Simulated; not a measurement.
# Bands, cutoff and cost in G0W0 for MgSiP2 (I-42d), part 2 of 2

Aim: see how the G0W0 gap of MgSiP2 (I-42d) on LDA moves with empty bands and screening cutoff, and what each rung costs.

G0W0 on LDA, plane waves, PAW; PAW set soft_1. Known limits of the many-body steps: not at the basis limit.

So far. Step 4 (982 empty bands, screening to 190 eV): Against the run with 4×4×4 mesh, 456 empty bands, screening to 114 eV, PAW set soft_1 files, the gap moves by +0.09 eV.

### Step 5. Changing the frequency model: 4×4×4 mesh, 456 empty bands, screening to 114 eV, plasmon pole, PAW set soft_1 files

A plasmon pole stands in for the full frequency dependence of the screening; this run shows what that costs in accuracy. Bands and cutoff differ from the step before, so it is read against an earlier run that matches them.

The input, input.yaml:

```yaml
crystal:
  lattice:
    - [-2.8605, 2.8605, 5.0475]
    - [2.8605, -2.8605, 5.0475]
    - [2.8605, 2.8605, -5.0475]
  atoms:
    - { symbol: Mg, position: [0.5, 0.5, 0.0] }
    - { symbol: Mg, position: [0.25, 0.75, 0.5] }
    - { symbol: Si, position: [0.0, 0.0, 0.0] }
    - { symbol: Si, position: [0.75, 0.25, 0.5] }
    - { symbol: P, position: [0.375, 0.3328759086, 0.4578759086] }
    - { symbol: P, position: [0.6671240914, 0.125, 1.0421240914] }
    - { symbol: P, position: [0.875, 0.9171240914, 0.5421240914] }
    - { symbol: P, position: [0.0828759086, 0.625, -0.0421240914] }
kpoints:
  mp_grid: { grid: [4, 4, 4] }
hamiltonian:
  xc: lda
  pseudopotentials: { kind: paw, paw: { folder: soft_1 }, xc_functional: pbe }
scf:
  occupations: { method: fixed }
gw:
  n_empty_bands: 456
  ecut_chi: 114
  qp_bands: [v2, c2]
  qp_kpoints: band_edges
  screening: { model: godby_needs }
```

On the command line:

```
$ dft run input.yaml --threads 24 --pin off --max-ram 110592MiB --backend cuda --events-out ev --progress --plain --runs-dir out --devices 1 --max-vram 157GiB
```

Numbers of over 12 decimals in the logs are rounded to 6 here.

The log of the run:

```text
GPUs: using 1 of 1 available (devices: 1).
[...]
Crystal: 8 atoms, lattice volume = 165.204 Å³
Basis set: ecut = 420 eV, 3249 PW (Γ)
Bands: 32, of which v1, the nominal top of the filled ones, is band 24 counted from 1 (23 counted from 0)
Symmetry: 8 space group operations
[...]
k-points: 13 of 64 (time reversal used)
[...]
1    26      8.2657    -8.3551    -4.2195   -13.0940  0.7703     8.7874     8.7851  root
[...]
12    23      4.6180   -15.1318     1.6706   -12.9803  0.7578     4.1354     4.1372  root
    12    24      4.6180   -15.1318     1.6706   -12.9803  0.7578     4.1354     4.1372  root
    12    25      7.0495    -6.0666    -3.7086   -10.0697  0.7890     7.3448     7.3442  root
    12    26      7.0495    -6.0666    -3.7086   -10.0697  0.7890     7.3448     7.3442  root
[key lines of the parts left out:]
SCF converged after 8 iterations
Free energy (F): -7927.767105 eV
Fermi energy:    5.225601 eV
```

Wall time 8.6 s (1 × NVIDIA GB200 with 24 threads of Arm Neoverse V2, shared host); peak memory 2.9 GiB.

Numbers from this step:

```yaml
bands_summed: 480
plasmon_pole_fit_frequency: 20.02 eV
rpa_eps_infinity_on_this_mesh_eigenvalues: 8.489, 8.489, 8.703
plane_waves_in_the_screening_matrix: 437
g0w0_gap_on_the_mesh: 1.802 eV
k_of_the_valence_top: 0, 0, 0
k_of_the_conduction_bottom: 0, 0, 0
starting_gap_on_the_mesh: 1.153 eV
least_direct_g0w0_gap_on_the_computed_points: 1.802 eV
```

Against the run with 4×4×4 mesh, 456 empty bands, screening to 114 eV, PAW set soft_1 files, the gap moves by −0.04 eV.

### Step 6. Changing the files: 4×4×4 mesh, 456 empty bands, screening to 114 eV, hard PAW files

Other atomic data (hard PAW) test the pseudisation: the cutoff goes from 420 to 620 eV, with the same valence electrons.

This step: G0W0 on LDA, plane waves, PAW.

input.yaml: that of step 5 with these lines changed.

```diff
@@ -18,3 +18,3 @@
   xc: lda
-  pseudopotentials: { kind: paw, paw: { folder: soft_1 }, xc_functional: pbe }
+  pseudopotentials: { kind: paw, source: dft }
 scf:
@@ -26,2 +26,2 @@
   qp_kpoints: band_edges
-  screening: { model: godby_needs }
+  screening: { model: contour_deformation }
```

The log of the run:

```text
GPUs: using 1 of 1 available (devices: 1).
[...]
Crystal: 8 atoms, lattice volume = 165.204 Å³
Basis set: ecut = 620 eV, 5753 PW (Γ)
Bands: 32, of which v1, the nominal top of the filled ones, is band 24 counted from 1 (23 counted from 0)
Symmetry: 8 space group operations
[...]
k-points: 13 of 64 (time reversal used)
[...]
1    26      8.2758    -8.3431    -4.2546   -13.0835  0.7559     8.7654     8.7616  root
[...]
12    23      4.6268   -15.1272     1.6636   -12.9793  0.7409     4.1386     4.1425  root
    12    24      4.6268   -15.1272     1.6636   -12.9793  0.7409     4.1386     4.1425  root
    12    25      7.0591    -6.0465    -3.7177   -10.0588  0.7795     7.3548     7.3538  root
    12    26      7.0591    -6.0465    -3.7177   -10.0588  0.7795     7.3548     7.3538  root
[key lines of the parts left out:]
SCF converged after 8 iterations
Free energy (F): -7927.711130 eV
Fermi energy:    5.233468 eV
```

The job ended after 9.7 s (1 × NVIDIA GB200 with 24 threads; peak memory 2.6 GiB; 33 s of CPU time).

Numbers from this step:

* bands summed: 480
* RPA ε∞ on this mesh (eigenvalues): 8.485, 8.485, 8.699
* plane waves in the screening matrix: 437
* G0W0 gap on the mesh: 1.830 eV
* k of the valence top: 0, 0, 0
* k of the conduction bottom: 0, 0, 0
* starting gap on the mesh: 1.155 eV
* least direct G0W0 gap on the computed points: 1.830 eV

Against the run with 4×4×4 mesh, 456 empty bands, screening to 114 eV, PAW set soft_1 files, the gap moves by −0.011 eV.

### Step 7. The runs together

Times are wall times on 1 × NVIDIA GB200 with 24 threads of Arm Neoverse V2, shared host, good to a factor of about two.

| mesh | files | frequency | bands summed | cutoff (eV) | start (eV) | G0W0 (eV) | time | host memory (GiB) |
| --- | --- | --- | --- | --- | --- | --- | --- | --- |
| 4×4×4 | PAW set soft_1 | contour deformation | 185 | 57 | 1.153 | 1.640 | 3.6 s | 1.4 |
| 4×4×4 | PAW set soft_1 | contour deformation | 480 | 114 | 1.153 | 1.841 | 7.6 s | 2.2 |
| 4×4×4 | PAW set soft_1 | contour deformation | 1006 | 190 | 1.153 | 1.930 | 27 s | 3.8 |
| 4×4×4 | PAW set soft_1 | plasmon pole | 480 | 114 | 1.153 | 1.802 | 8.6 s | 2.9 |
| 4×4×4 | hard PAW | contour deformation | 480 | 114 | 1.155 | 1.830 | 9.7 s | 2.6 |

How the two edges are built up, in eV (the quasiparticle level is the starting level plus Σx plus Σc less Vxc):

| run | edge | start | Σx | Σc | Vxc | Z | QP |
| --- | --- | --- | --- | --- | --- | --- | --- |
| 185 bands | valence top | 5.23 | -15.44 | 1.61 | -13.78 | 0.76 | 5.17 |
| 185 bands | conduction bottom | 6.38 | -5.51 | -3.43 | -9.37 | 0.78 | 6.81 |
| 480 bands | valence top | 5.23 | -15.44 | 1.25 | -13.78 | 0.75 | 4.81 |
| 480 bands | conduction bottom | 6.38 | -5.51 | -3.59 | -9.37 | 0.78 | 6.65 |
| 1006 bands | valence top | 5.23 | -15.44 | 1.10 | -13.78 | 0.75 | 4.67 |
| 1006 bands | conduction bottom | 6.38 | -5.51 | -3.64 | -9.37 | 0.78 | 6.60 |

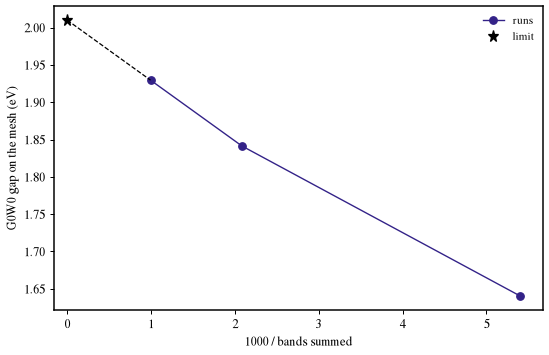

The gap against one over the number of bands; the dashed line carries the two highest rungs to the limit.

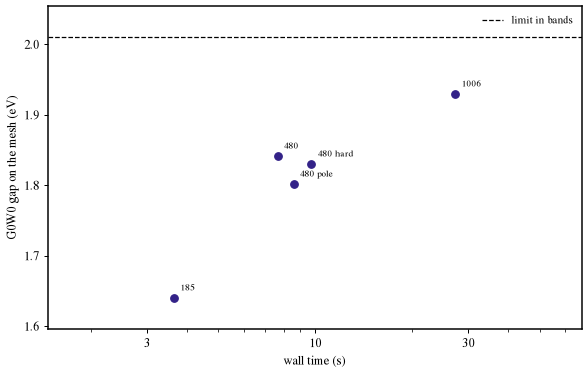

Result against wall time.

### Step 8. What came out

```yaml
185_bands_57_ev: 1.640 eV
480_bands_114_ev: 1.841 eV
1006_bands_190_ev: 1.930 eV
estimated_limit_in_bands_and_cutoff: 2.01 eV
mesh_and_start: 4×4×4, LDA
```

In words: A line in one over the bands through the two highest rungs gives 2.01 eV, +0.08 eV from the top rung; the pair below gives 1.97 eV, so the estimate is still climbing. The rungs stand 0.37 eV (185 bands), 0.17 eV (480 bands) and 0.08 eV (1006 bands) from it. From 185 to 1006 bands the gap moves by +0.29 eV while the time grows 7.5-fold. Σc changes by −0.50 eV at the valence top and −0.22 eV at the conduction bottom, so the valence edge carries most of the change. The plasmon-pole model gives −0.04 eV against contour deformation, 6 % of the correction, and saved no time in this program. Hard PAW files move the gap by −0.01 eV at equal bands and cutoff, +0.001 eV of it in the start. The cheapest rung within 0.1 eV of this estimate is that with 1006 bands (27 s).

[Paths, hosts, dates, memory and timing lines, banners, echoed tables and standing remarks are left out of the program output.]

[Logs are printed without paths, hosts, clocks, repeated set-up lines and the standing remarks that a program may print on its own settings, such as how far it seeks lower states.]

[Runs of the session that timed out or met a known fault of the program may be left out.]

[Cells called generated may have been cut or substituted from an entry of the Crystallography Open Database or the Materials Project.]

[Hosts, paths, dates, database ids (printed as entryN), source tags and the programs' standing remarks are cut or masked in the printed files.]
